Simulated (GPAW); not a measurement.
# Electron bands of BaHfO₃

BaHfO₃, tetragonal, space group P4mm (No. 99), with a = 4.170 Å and c = 4.170 Å. The bands below were taken from an LDA calculation by GPAW (a plane-wave cutoff of 500 eV and 6 × 6 × 6 k-points). Dots are the computed points. Zero is the top of the valence band.

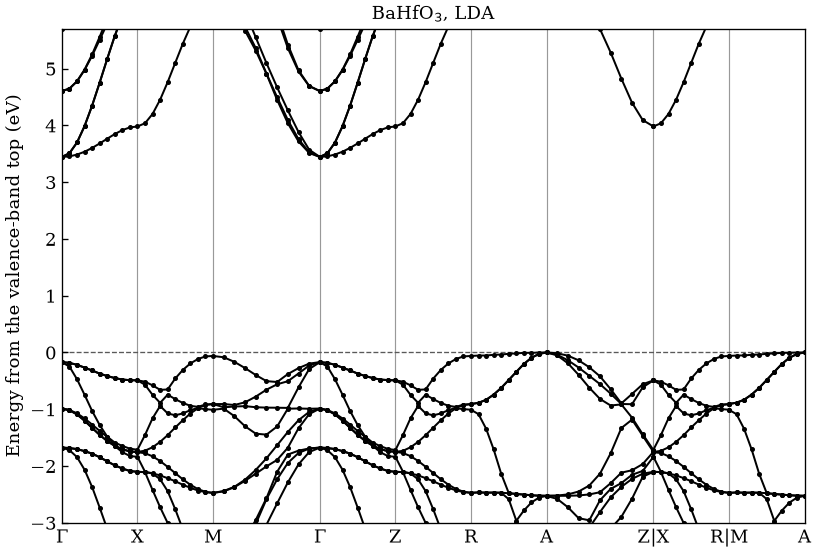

Along this path the valence-band top lies at A and the conduction-band bottom at Γ. The gap between them is 3.44 eV and indirect; the smallest vertical gap is 3.61 eV, at Γ. LDA as a rule gives too small a gap, so the measured one is probably larger. The run leaves out spin–orbit coupling, which for Hf splits and shifts bands noticeably. Whether BaHfO₃ takes this structure at room conditions isn't tested here.

Run time: 3.2 min on 2 MPI ranks of Arm Neoverse V1, shared host (GPAW, SCF and bands, LDA, BaHfO3, 5 atoms, k-mesh 6×6×6, cutoff 500 eV, dense mesh 10×10×10).
